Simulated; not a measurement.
# Cost against accuracy in the optics of CdHSCl (model structure)

How far do the settings move the optical read-outs of CdHSCl (model structure)? The structure is a model built here, which may or may not match a known phase. The cell given below was relaxed beforehand with the program.

Method: DFT, PBE, plane-wave PAW, default files, scalar-relativistic, independent-particle optical response without local fields.

### 1. Set-up

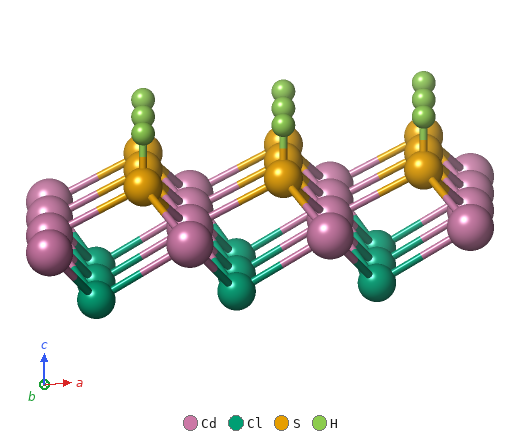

The cell as given, nearly edge on (cadmium pink, chlorine teal, sulfur orange, hydrogen green). 3×3×1 cells are drawn. Some periodic images of atoms are drawn too.

The cell holds 4 atoms: 1 Cd, 1 Cl, 1 S and 1 H. Its edges and angles: a = 4.091 Å, b = 4.091 Å, c = 31.394 Å, α = 90.0°, β = 90.0°, γ = 60.0°. All O replaced by S in a single layer of CdHClO. Vacuum lies along c.

As a file:

```cif
data_structure
_symmetry_space_group_name_H-M 'P 1'
_symmetry_Int_Tables_number 1
_cell_length_a 4.0906
_cell_length_b 4.0906
_cell_length_c 31.3942
_cell_angle_alpha 90.000
_cell_angle_beta 90.000
_cell_angle_gamma 60.000
_cell_volume 454.94
loop_
_atom_site_label
_atom_site_type_symbol
_atom_site_fract_x
_atom_site_fract_y
_atom_site_fract_z
_atom_site_occupancy
Cd1 Cd 0.00000 0.00000 0.29698 1
Cl2 Cl 0.33333 0.33333 0.25216 1
S3 S 0.66667 0.66667 0.33651 1
H4 H 0.66667 0.66667 0.37960 1
```

### 2. Spectrum

The spectrum is a sum over vertical transitions between filled and empty bands at the fixed density, so many empty bands are needed.

input.yaml reads:

```yaml
crystal:
  lattice:
    - [4.0905983873, 0.0, 0.0]
    - [2.0452991936, 3.5425621201, 0.0]
    - [0.0, 0.0, 31.3942088493]
  atoms:
    - { symbol: Cd, position: [0.0, 0.0, 0.2969849779] }
    - { symbol: Cl, position: [0.3333333333, 0.3333333333, 0.2521567486] }
    - { symbol: S, position: [0.6666666667, 0.6666666667, 0.3365118292] }
    - { symbol: H, position: [0.6666666667, 0.6666666667, 0.3795990487] }
  periodic: [true, true, false]
kpoints:
  mp_grid: { grid: [8, 8, 1] }
scf:
  occupations: { method: fixed }
hamiltonian:
  xc: pbe
  pseudopotentials: { kind: paw }
output:
  optics:
    e_range: [0, 15]
    de: 0.05
    sigma: 0.05
    nscf_kmesh: { grid: [15, 15, 1] }
    bands: { spectra_wanted_up_to: 15 }
```

Run with:

```sh
dft run input.yaml --threads 4 --pin off --max-ram 8192MiB --backend cpu --events-out ev --progress --plain --runs-dir out
```

Numbers of over 12 decimals in the logs are rounded to 6 here.

The log of the run:

```text
[...]
Crystal: 4 atoms, lattice volume = 454.940 Å³
Basis set: ecut = 420 eV, 8841 PW (Γ)
Bands: 21, of which v1, the nominal top of the filled ones, is band 17 counted from 1 (16 counted from 0)
[...]
Space group: P3m1 (ITA 156), of the structure as read, at distance tolerance 7.7e-5 Å
k-points: 10 of 64 (time reversal used)
[...]
preconditioner: auto → none  [insulator: Δε(μ)=2.887 eV  Ē_g=10.890 eV  n_scr=16 (ndim 8)  ℏωp=8.9 eV  f_vac=0.796  ε∞_Penn≈1.7]
[...]
SCF 1 converged in 11 iterations: F = -10254.131247 eV  dr2 = 4.02e-12
[...]
SCF converged after 11 iterations
Free energy (F): -10254.131247 eV
[...]
Fermi energy:    -6.216004 eV
[...]
(head of the table of spectra)
# eps_inf(xx yy zz) = 1.649583 1.649583 1.555855
# eps_inf_bands = all
# eps_inf_summed_bands(xx yy zz) = 1.628313 1.628313 1.535353
# eps_inf_completed(xx yy zz) = 1.649583 1.649583 1.555855
# k_sum = mesh_cells
# eps2_relative_error = 0.0009
# eps_inf_relative_error = 0.0048
# f_sum_n_eff(xx yy zz) = 15.849262 15.849262 16.150693 of n_electrons = 34.000000
# f_sum_n_eff_momentum_only(xx yy zz) = 17.666235 17.666235 17.971915
# n_bands = 85
# n_bands_set_by = photon_energy
# valid_up_to_ev = 20.413340
# evaluated_top_ev = 123.400000
# all_electron_strengths = true
# band_completion = completed
# lanczos_steps = 6
# wanted_up_to_ev = 15.000000
# change_inside_cells = 0.0002 (estimated)
```

Wall time 96 s (4 threads of Arm Neoverse V2, shared host); peak memory 1.6 GiB.

This step gave:

| Item | Value |
| --- | --- |
| static polarisability along x | 1.623 Å |
| onset (0.5 % absorbance, or the direct gap if higher) | 2.812 eV |
| strongest absorbance peak | 5.712 eV |
| peak absorbance | 16.85 % |
| least direct gap on the mesh | 2.802 eV |
| bands summed | 85 |
| spectra valid up to | 20.41 eV |
| program's estimate of the k-sum error in Im epsilon | 0.09 % |
| electrons in the f-sum | 15.85 |

The absorbance of the free sheet, E ∥ x or y has structure finer than the step of the table below, so its rows give means over 1 eV, whole bins alone (the curve runs from 0 to 15 eV). Peaks (eV: height): 5.7: 16.7, 6.5: 12.6, 7.1: 9.46, 7.6: 9.63, 8.9: 11.1, 10.1: 9.77, 10.9: 9.94.

The absorbance of the free sheet, E ∥ x or y by photon energy; means over each step:

```csv
photon energy (eV),"absorbance of the free sheet, E ∥ x or y (%)"
2,0
3,0.522
4,2.36
5,5.78
6,10.3
7,8.17
8,7.83
9,8.09
10,7.77
11,7.66
12,6.30
13,6.56
14,5.00
```

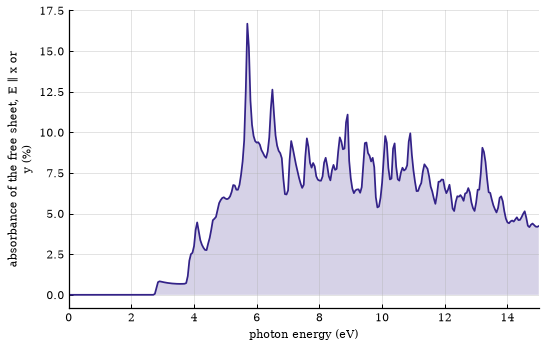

Absorbance of the free sheet, E ∥ x or y against photon energy.

### 3. Functional LDA

Another local or semilocal functional on the same cell shows how much of the result is the choice of functional.

This step: DFT, LDA, plane-wave PAW, default files, scalar-relativistic, independent-particle optical response without local fields.

input.yaml: that of step 2 with these lines changed.

```diff
@@ -16,3 +16,3 @@
 hamiltonian:
-  xc: pbe
+  xc: lda
   pseudopotentials: { kind: paw }
```

The log of the run:

```text
[...]
Crystal: 4 atoms, lattice volume = 454.940 Å³
Basis set: ecut = 420 eV, 8841 PW (Γ)
Bands: 21, of which v1, the nominal top of the filled ones, is band 17 counted from 1 (16 counted from 0)
[...]
k-points: 10 of 64 (time reversal used)
[...]
SCF 1 converged in 12 iterations: F = -10048.987722 eV  dr2 = 9.91e-13
[...]
SCF converged after 12 iterations
Free energy (F): -10048.987722 eV
[...]
Fermi energy:    -6.361957 eV
[...]
(head of the table of spectra)
# eps_inf(xx yy zz) = 1.704774 1.704774 1.582241
# eps_inf_bands = all
# eps_inf_summed_bands(xx yy zz) = 1.683458 1.683458 1.561683
# eps_inf_completed(xx yy zz) = 1.704774 1.704774 1.582241
# k_sum = mesh_cells
# eps2_relative_error = 0.0010
# eps_inf_relative_error = 0.0048
# f_sum_n_eff(xx yy zz) = 15.903173 15.903173 16.193856 of n_electrons = 34.000000
# f_sum_n_eff_momentum_only(xx yy zz) = 17.780670 17.780670 18.078383
# n_bands = 84
# n_bands_set_by = photon_energy
# valid_up_to_ev = 20.427061
# evaluated_top_ev = 123.150000
# all_electron_strengths = true
# band_completion = completed
# lanczos_steps = 6
# wanted_up_to_ev = 15.000000
# change_inside_cells = 0.0002 (estimated)
```

Wall time 96 s (4 threads); peak memory 1.5 GiB; 6.1 min of CPU time.

This step gave:

```
static polarisability along x                         : 1.761 Å
onset (0.5 % absorbance, or the direct gap if higher) : 2.581 eV
strongest absorbance peak                             : 5.511 eV
peak absorbance                                       : 17.02 %
least direct gap on the mesh                          : 2.575 eV
bands summed                                          : 84
spectra valid up to                                   : 20.43 eV
program's estimate of the k-sum error in Im epsilon   : 0.1 %
electrons in the f-sum                                : 15.90
```

The absorbance of the free sheet has structure finer than the step of the table below, so its rows give means over 0.5 eV, whole bins alone (the curve runs from 0 to 15 eV). Peaks (eV: height): base run 5.70: 16.7, 6.50: 12.6, 7.10: 9.46, 7.60: 9.63, 8.90: 11.1, 10.10: 9.77, 10.90: 9.94; functional LDA 5.50: 16.9, 6.30: 12.7, 7.05: 10.2, 8.65: 11.0, 9.55: 9.84, 10.00: 10.1, 10.75: 9.62.

The runs together. Absorbance of the free sheet against photon energy; means over each step:

| photon energy (eV) | base run (%) | functional LDA (%) |
| --- | --- | --- |
| 2.0 | 0 | 0 |
| 2.5 | 0.00316 | 0.302 |
| 3.0 | 0.698 | 0.744 |
| 3.5 | 0.684 | 1.24 |
| 4.0 | 2.90 | 3.50 |
| 4.5 | 3.73 | 4.89 |
| 5.0 | 5.96 | 7.10 |
| 5.5 | 9.17 | 11.1 |
| 6.0 | 9.92 | 9.11 |
| 6.5 | 9.87 | 9.49 |
| 7.0 | 7.81 | 7.79 |
| 7.5 | 7.83 | 8.13 |
| 8.0 | 7.62 | 7.17 |
| 8.5 | 8.18 | 8.92 |
| 9.0 | 7.96 | 7.14 |
| 9.5 | 8.07 | 8.04 |
| 10.0 | 7.24 | 7.67 |
| 10.5 | 7.79 | 7.91 |
| 11.0 | 7.73 | 7.23 |
| 11.5 | 6.96 | 6.40 |
| 12.0 | 6.60 | 6.24 |
| 12.5 | 5.94 | 5.87 |
| 13.0 | 6.53 | 6.51 |
| 13.5 | 6.23 | 5.53 |
| 14.0 | 4.94 | 4.59 |
| 14.5 | 4.65 | 4.51 |

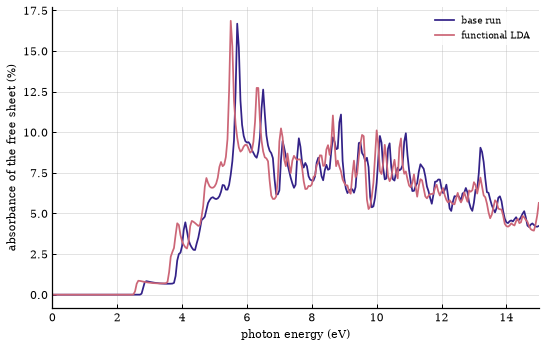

Absorbance of the free sheet, plotted against photon energy.

The static polarisability goes from 1.62 to 1.76 Å, the least direct gap goes from 2.80 to 2.58 eV, the onset goes from 2.81 to 2.58 eV and the strongest peak goes from 5.71 to 5.51 eV, at about the same cost.

### 4. Uniaxial strain, x -4.0 %

How does the response follow a deformation of the cell?

This step: DFT, PBE, plane-wave PAW, default files, scalar-relativistic, independent-particle optical response without local fields.

input.yaml: that of step 3 with these lines changed.

```diff
@@ -2,4 +2,4 @@
   lattice:
-    - [4.0905983873, 0.0, 0.0]
-    - [2.0452991936, 3.5425621201, 0.0]
+    - [3.9269744518, 0.0, 0.0]
+    - [1.9634872259, 3.5425621201, 0.0]
     - [0.0, 0.0, 31.3942088493]
@@ -16,3 +16,3 @@
 hamiltonian:
-  xc: lda
+  xc: pbe
   pseudopotentials: { kind: paw }
@@ -23,3 +23,3 @@
     sigma: 0.05
-    nscf_kmesh: { grid: [15, 15, 1] }
+    nscf_kmesh: { grid: [14, 14, 1] }
     bands: { spectra_wanted_up_to: 15 }
```

The log of the run:

```text
[...]
Crystal: 4 atoms, lattice volume = 436.742 Å³
Basis set: ecut = 420 eV, 8577 PW (Γ)
Bands: 21, of which v1, the nominal top of the filled ones, is band 17 counted from 1 (16 counted from 0)
[...]
k-points: 21 of 64 (time reversal used)
[...]
SCF 1 converged in 11 iterations: F = -10254.099526 eV  dr2 = 5.38e-12
[...]
SCF converged after 11 iterations
Free energy (F): -10254.099526 eV
[...]
Fermi energy:    -6.017469 eV
[...]
(head of the table of spectra)
# eps_inf(xx yy zz) = 1.646597 1.651935 1.571099
# eps_inf_bands = all
# eps_inf_summed_bands(xx yy zz) = 1.624945 1.630146 1.550079
# eps_inf_completed(xx yy zz) = 1.646597 1.651935 1.571099
# k_sum = mesh_cells
# eps2_relative_error = 0.0009
# eps_inf_relative_error = 0.0049
# f_sum_n_eff(xx yy zz) = 15.973364 15.940763 16.234710 of n_electrons = 34.000000
# f_sum_n_eff_momentum_only(xx yy zz) = 17.758858 17.729030 18.049879
# n_bands = 84
# n_bands_set_by = photon_energy
# valid_up_to_ev = 20.496736
# evaluated_top_ev = 123.700000
# all_electron_strengths = true
# band_completion = completed
# lanczos_steps = 6
# wanted_up_to_ev = 15.000000
# change_inside_cells = 0.0002 (estimated)
```

Run time: 3 min. Hardware: 4 threads; peak memory 2.2 GiB; 12 min of CPU time.

Numbers from this step:

* static polarisability along x: 1.615 Å
* onset (0.5 % absorbance, or the direct gap if higher): 2.844 eV
* strongest absorbance peak: 5.922 eV
* peak absorbance: 16.38 %
* least direct gap on the mesh: 2.809 eV
* spectra valid up to: 20.50 eV
* program's estimate of the k-sum error in Im epsilon: 0.09 %
* electrons in the f-sum: 15.97

The atoms keep their fractional positions in the strained cell; they aren't relaxed.

The static polarisability stays at 1.62 Å, the least direct gap goes from 2.80 to 2.81 eV, the onset goes from 2.81 to 2.84 eV and the strongest peak goes from 5.71 to 5.92 eV, at 1.8 times the base run's time.

### 5. The ladder

Times are for 4 threads of Arm Neoverse V2, shared host. Results by setting:

```
no.                        run  static polarisability along x (Å)  onset (0.5 % absorbance, or the direct gap if higher) (eV)  least direct gap on the mesh (eV)  strongest absorbance peak (eV)   time  memory (GiB)
  1                   spectrum                              1.623                                                       2.812                              2.802                           5.712   96 s           1.6
  2             functional LDA                              1.761                                                       2.581                              2.575                           5.511   96 s           1.5
  3  uniaxial strain, x -4.0 %                              1.615                                                       2.844                              2.809                           5.922  3 min           2.2
```

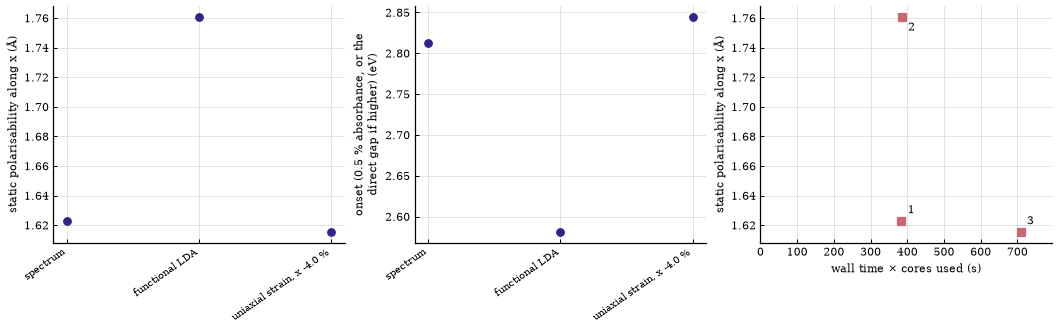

The series as plots; the last panel sets the first result against cost, with the runs numbered as in the table.

### 6. Summary of results

```
static polarisability along x                         : 1.62 Å
onset (0.5 % absorbance, or the direct gap if higher) : 2.81 eV
strongest absorbance peak                             : 5.71 eV
peak absorbance                                       : 16.8 %
```

In words: The static polarisability moves most in “functional LDA” (+8 %). It changes by under 1 % in “uniaxial strain, x -4.0 %”. In the base run the highest peak of the absorbance is 16.8 % of normally incident light, at 5.71 eV (E ∥ x, up to 15 eV). Across the runs of step 5 the static polarisability along x runs from 1.62 Å (uniaxial strain, x -4.0 %) to 1.76 Å (functional LDA), while the wall time spans a factor of 1.8. Excitons and phonon-assisted transitions are missing, and so are local fields; PBE gaps are as a rule too small, which pulls the onset down and the polarisability up. In the base run ε includes the program's bounded estimate of what the bands above those summed add. In the base run the cell is 31.4 Å high, and the in-plane polarisability is (ε − 1) times that height over 4π; a run in another cell uses its own height.

[Logs are printed without paths, hosts, clocks, repeated set-up lines and the standing remarks that a program may print on its own settings, such as how far it seeks lower states.]

[Hosts, paths, dates, database ids (printed as entryN), source tags and the programs' standing remarks are cut or masked in the printed files.]
